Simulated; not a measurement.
# InP (P6_3mc): equation of state with a fit in Python

Where is the equilibrium volume of InP (P6_3mc), and how stiff is it? Wanted for InP (P6_3mc): an equation of state with a fit.

Program: an electronic-structure code through its Python package. Level of theory: DFT PBEsol, plane waves, PAW. These are calculated values, not measurements.

## (1) The system

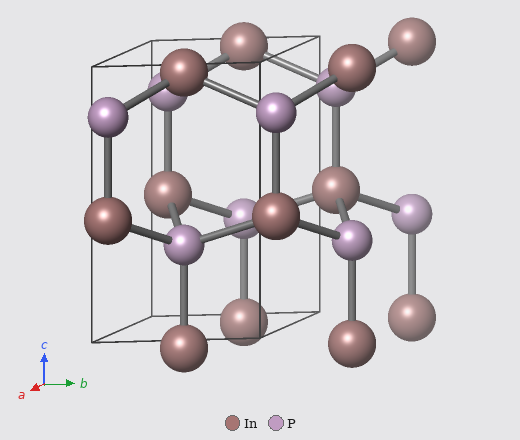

The starting structure, viewed slightly off an axis; indium brown, phosphorus pink. 2×2×1 cells are drawn. Atoms on cell faces are repeated.

No structure file is read: the coordinates are typed or built in the script.

## (2) Script

File run_eos.py:

```python
# -*- coding: utf-8 -*-
'''Bulk modulus of InP from an E(V) curve.'''

import dft as az
from ase.eos import EquationOfState
from ase.units import GPa
import numpy as np

vectors0 = np.array([
    [4.168111, 0.0, 0.0],
    [-2.084055, 3.60969, 0.0],
    [0.0, 0.0, 6.83999],
])
sites = [
    ('In', (2 / 3, 1 / 3, 0.500196)),
    ('In', (1 / 3, 2 / 3, 0.000196)),
    ('P', (2 / 3, 1 / 3, 0.874805)),
    ('P', (1 / 3, 2 / 3, 0.374805)),
]


def crystal_on(cell):
    crystal = az.Crystal(lattice=az.Lattice.of(cell))
    for symbol, position in sites:
        crystal = crystal.atom(symbol, position)
    return crystal

# uniform scaling of the cell
volumes, energies, pressures = [], [], []
for scale in np.linspace(0.94, 1.06, 7):
    cell = vectors0 * scale ** (1 / 3)
    setup = (
        crystal_on(cell).calculation()
        .pseudopotentials('paw')
        .basis(41 * az.Ry)
        .occupations('fixed')
        .functional('pbesol')
        .scf(tolerance=1e-10)
        .kpoints(6, 6, 4)
        .stress()
    )
    data = setup.run().report
    volumes.append(abs(np.linalg.det(cell)) / len(sites))
    energies.append(data['free_energy_ev'] / len(sites))
    pressures.append(np.trace(data['stress_gpa']) / 3)
    print(f'V = {volumes[-1]:8.4f} A^3/atom  F = {energies[-1]:.5f} eV/atom  P = {pressures[-1]:8.3f} GPa')

eos = EquationOfState(volumes, energies, eos='vinet')
v0, e0, bulk = eos.fit()
print(f'V0 = {v0:.4f} A^3/atom, E0 = {e0:.5f} eV/atom, B = {bulk / GPa:.1f} GPa')
eos.plot('eos.png')
```

## (3) The input behind the calls

The engine receives this input (first run):

```yaml
crystal:
  lattice:
    - [4.083023635184527, 0.0, 0.0]
    - [-2.04151132779921, 3.5360021807694753, 0.0]
    - [0.0, 0.0, 6.700359187753354]
  atoms:
    - { symbol: In, position: [0.6666666666666666, 0.3333333333333333, 0.500196] }
    - { symbol: In, position: [0.3333333333333333, 0.6666666666666666, 0.000196] }
    - { symbol: P, position: [0.6666666666666666, 0.3333333333333333, 0.874805] }
    - { symbol: P, position: [0.3333333333333333, 0.6666666666666666, 0.374805] }
basis:
  ecutwfc: 557.833418042754
kpoints:
  mp_grid:
    grid: [6, 6, 4]
hamiltonian:
  xc: pbesol
  pseudopotentials:
    kind: paw
scf:
  convergence:
    dr2_threshold: 1.0e-10
  occupations:
    method: fixed
output:
  stress: true
```

## (4) The run

On the command line:

```console
$ python run_eos.py
```

What it wrote:

```text
V =  24.1842 A^3/atom  F = -3132.91364 eV/atom  P =    3.581 GPa
V =  24.6988 A^3/atom  F = -3132.92241 eV/atom  P =    1.915 GPa
V =  25.2134 A^3/atom  F = -3132.92613 eV/atom  P =    0.429 GPa
V =  25.7279 A^3/atom  F = -3132.92534 eV/atom  P =   -0.898 GPa
V =  26.2425 A^3/atom  F = -3132.92052 eV/atom  P =   -2.080 GPa
V =  26.7570 A^3/atom  F = -3132.91211 eV/atom  P =   -3.133 GPa
V =  27.2716 A^3/atom  F = -3132.90052 eV/atom  P =   -4.070 GPa
V0 = 25.3734 A^3/atom, E0 = -3132.92634 eV/atom, B = 66.8 GPa
```

Run time: 46 s. Hardware: 1 thread of Arm Neoverse V1, shared host; peak memory 0.43 GiB.

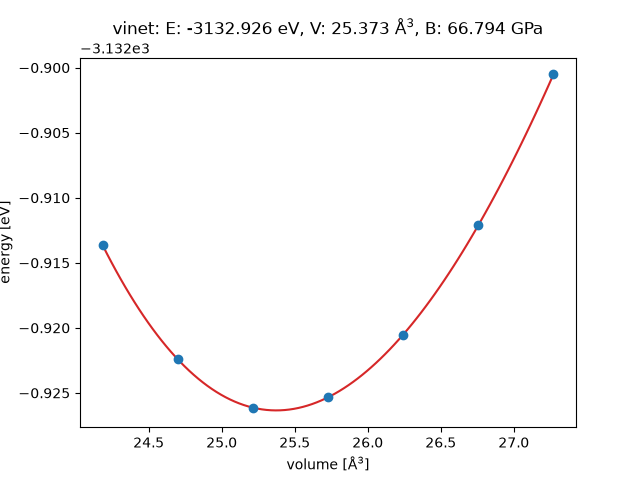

The script's own figure, eos.png.

## (5) What changed from run to run

The engine's inputs for some of the other runs:

Run 2, against run 1:

```diff
@@ -3,3 +3,3 @@
-    - [4.083023635184527, 0.0, 0.0]
-    - [-2.04151132779921, 3.5360021807694753, 0.0]
-    - [0.0, 0.0, 6.700359187753354]
+    - [4.111778270139859, 0.0, 0.0]
+    - [-2.055888641827515, 3.560904425035982, 0.0]
+    - [0.0, 0.0, 6.747546370519869]
```

Run 5, against run 1:

```diff
@@ -3,3 +3,3 @@
-    - [4.083023635184527, 0.0, 0.0]
-    - [-2.04151132779921, 3.5360021807694753, 0.0]
-    - [0.0, 0.0, 6.700359187753354]
+    - [4.195715188567312, 0.0, 0.0]
+    - [-2.0978570909723016, 3.6335959284720443, 0.0]
+    - [0.0, 0.0, 6.885289267164078]
```

Run 7, against run 1:

```diff
@@ -3,3 +3,3 @@
-    - [4.083023635184527, 0.0, 0.0]
-    - [-2.04151132779921, 3.5360021807694753, 0.0]
-    - [0.0, 0.0, 6.700359187753354]
+    - [4.249859420879086, 0.0, 0.0]
+    - [-2.124929200633132, 3.68048620896925, 0.0]
+    - [0.0, 0.0, 6.974141509239735]
```

## (6) Run by run

The 7 runs, in the order started:

| run | volume (Å³/atom) | energy from run 3 (meV/atom) | pressure (GPa) | gap on the mesh (eV) | SCF cycles | CPU time (s) |
| --- | --- | --- | --- | --- | --- | --- |
| 1 | 24.184 | 12.49 | 3.58 | 0.90 | 9 | 6.7 |
| 2 | 24.699 | 3.72 | 1.92 | 0.79 | 9 | 6.6 |
| 3 | 25.213 | 0.00 | 0.43 | 0.67 | 9 | 6.9 |
| 4 | 25.728 | 0.79 | -0.90 | 0.56 | 9 | 5.8 |
| 5 | 26.242 | 5.61 | -2.08 | 0.45 | 9 | 5.8 |
| 6 | 26.757 | 14.01 | -3.13 | 0.34 | 9 | 5.8 |
| 7 | 27.272 | 25.61 | -4.07 | 0.24 | 9 | 5.9 |

## (7) What came out

| quantity | value |
| --- | --- |
| runs compared | 7 |
| range of energy | 25.61 meV/atom |
| lowest point, volume (Å³/atom) | 25.213 |
| equilibrium volume (fit) | 25.37 Å³/atom |
| bulk modulus (fit) | 67 GPa |

A third-order Birch-Murnaghan fit through the 7 points has its minimum at 25.37 Å³ an atom, 1.4 % below the typed cell, with a bulk modulus of 67 GPa and dB/dP = 4.7. From that minimum the energy rises by 12.7 meV an atom on the compressed side and 25.8 meV on the expanded side. What to keep in mind:
- Shape and fractional positions are held along the curve, so the bulk modulus is an upper value where they are free to relax, by a factor of two or more in layered or hydrogen-bonded cells.
- For a gap this small the mesh is coarse, and bands can meet between its points.
- Pressure is positive in compression.
- The structure comes from a database of computed cells and needn't be a stable or known phase.
